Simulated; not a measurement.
# Phonons of Ni

Nickel (Ni) in the cubic space group Fm3̄m; a = 3.518 Å. The phonons were computed with PBE by linear response on a 6 × 6 × 6 mesh of wavevectors (a plane-wave cutoff of 420 eV and 18 × 18 × 18 k-points), at the computed lattice constants. The density of states is smoothed a little. Dots mark the points of the path between which the lines are smooth curves.

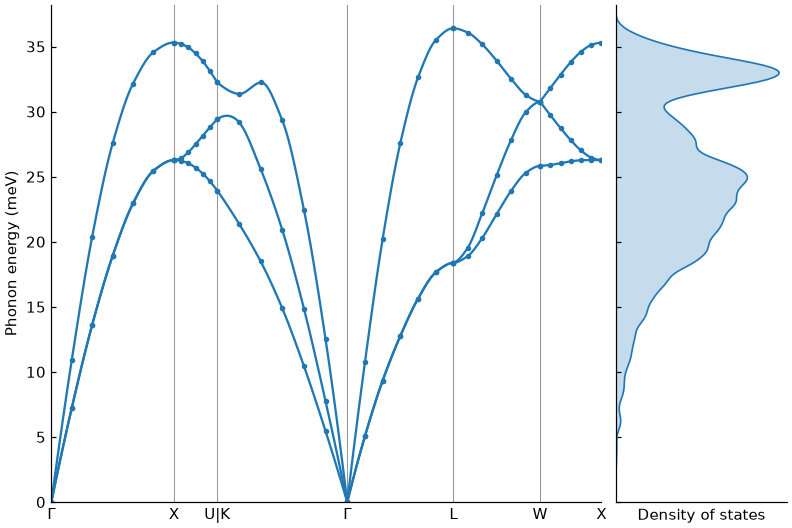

One atom in the primitive cell leaves just the three acoustic branches. On the lines shown the spectrum ends at 36.4 meV, at L. Half of the modes lie below 24.9 meV, and the density of states is highest near 33.0 meV. The zero-point energy comes to 37.6 meV per atom.

The run is spin-polarised and ferromagnetic; other magnetic orders weren't compared here.

The run (DFPT phonons and electron-phonon coupling, PBE, spin-polarised, Ni, 1 atom, k-mesh 18×18×18, cutoff 420 eV, q-mesh 6×6×6, dense mesh 28×28×28) took 1.9 min on 1 × NVIDIA GB200 (shared by up to 2 runs) with 16 threads of Arm Neoverse V2, shared host.
